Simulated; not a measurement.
```cif
data_structure
_symmetry_space_group_name_H-M 'P 1'
_symmetry_Int_Tables_number 1
_cell_length_a 3.0174
_cell_length_b 5.5874
_cell_length_c 3.1953
_cell_angle_alpha 90.000
_cell_angle_beta 90.000
_cell_angle_gamma 90.000
_cell_volume 53.87
loop_
_atom_site_label
_atom_site_type_symbol
_atom_site_fract_x
_atom_site_fract_y
_atom_site_fract_z
_atom_site_occupancy
In1 In 0.87207 0.00000 0.98309 1
Sb1 Sb 0.12063 0.50000 0.27309 1
```

Space group Pm; a point of a scan over the structure, not its minimum; a structure from a database of computed crystals, not necessarily the ambient phase; PAW files of the earlier set (soft_1).

Method: DFT PBEsol, scalar-relativistic, plane waves, PAW.

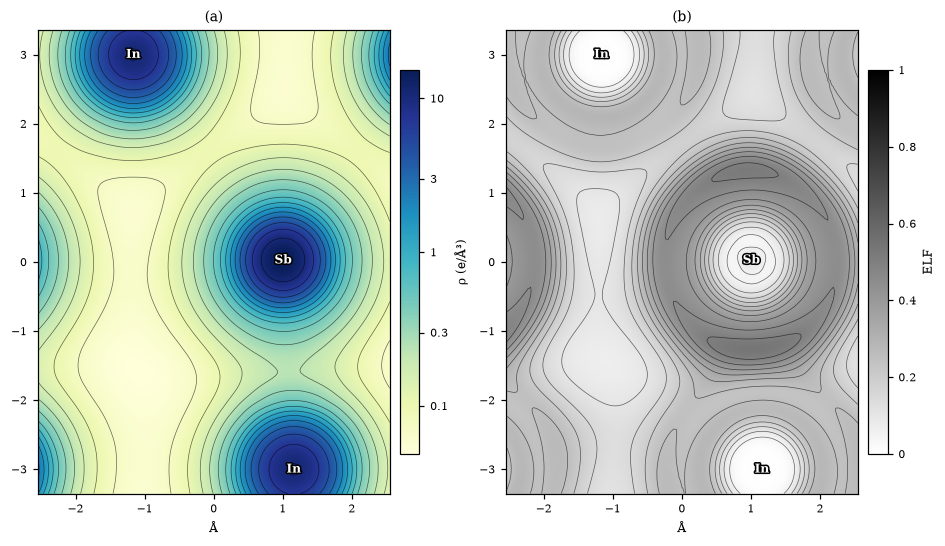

InSb. (a) valence pseudo-density; (b) electron localisation function on the (111) plane of the conventional cell.

In a PAW calculation such maps are meaningful between the atoms, not at the nuclei.

What does the map show?

The section cuts through In and Sb sites. In–Sb (3.04 Å): the density is about 0.24 e/Å³ at the midpoint; the ELF is about 0.45 at the midpoint (no shared electron pair shows on this line). Between the atoms the lowest density in this plane is 0.05 e/Å³.

The PBEsol single point behind this (2 atoms in its input) took 55 s on 2 threads of Arm Neoverse N1, with a peak memory of 0.7 GiB. Launch command: `dft run input.yaml --threads 2 --pin off --max-ram 4096MiB --backend cpu --events-out ev --progress --plain --runs-dir out`. The host was shared with other jobs. The program was a development build.
